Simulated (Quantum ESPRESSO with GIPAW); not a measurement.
# Reading a static ²⁹Si powder pattern: BaSiO₃

BaSiO₃, orthorhombic, space group P2₁2₁2₁ (No. 19). GIPAW with PBEsol, as programmed for Quantum ESPRESSO, gave the shielding tensors, after the atoms had been relaxed in the given cell. Shifts (zero: tetramethylsilane) follow from the shieldings by a line fitted to 5 measured values of other solids, which scatter about it by 0.8 ppm. The plot shows what the Si site would give in a powder that doesn't spin, from the shielding tensor alone; couplings to other nuclei are left out, and 2.3 ppm of broadening is added. The tensor is scaled by the slope of the line, as the shift is.

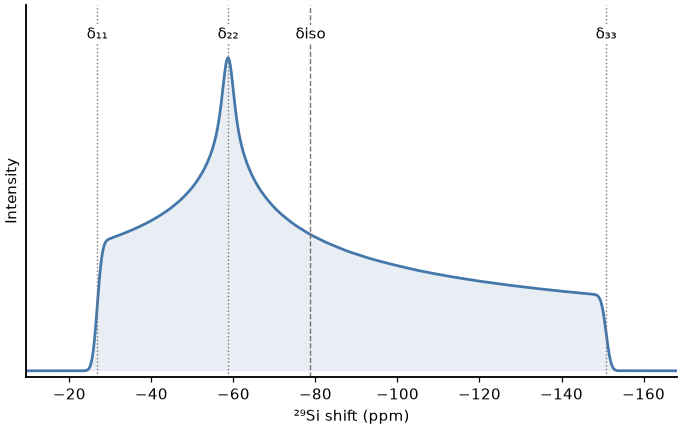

## Exercises

1. At which shifts do the tensor's principal values lie?
2. Where would the line stand under fast magic-angle spinning?
3. How large is the span?

## Answers

1. −26.8, −58.7 and −150.9 ppm: the two ends and the peak between them.
2. At their mean, −78.8 ppm.
3. 124.1 ppm.

Each Si atom has four O at 1.61 to 1.68 Å, two of them bridging.

Values given without a source come from calculations.

Measured cost of this study's runs, whether or not they are used above (PBEsol, BaSiO3, 20 atoms, k-mesh 3×3×1, cutoff 55 Ry), all on 4 MPI ranks of Arm Neoverse V1, shared host:

| program | run | wall time |
| --- | --- | --- |
| Quantum ESPRESSO's pw.x | SCF | 3.9 min |
| Quantum ESPRESSO's gipaw.x | NMR shieldings | 26 min |

Each time is that of one step. Some steps read the files of earlier runs, which need not all be listed here.

[This study's Quantum ESPRESSO runs used a patched development version (8.0dev).]
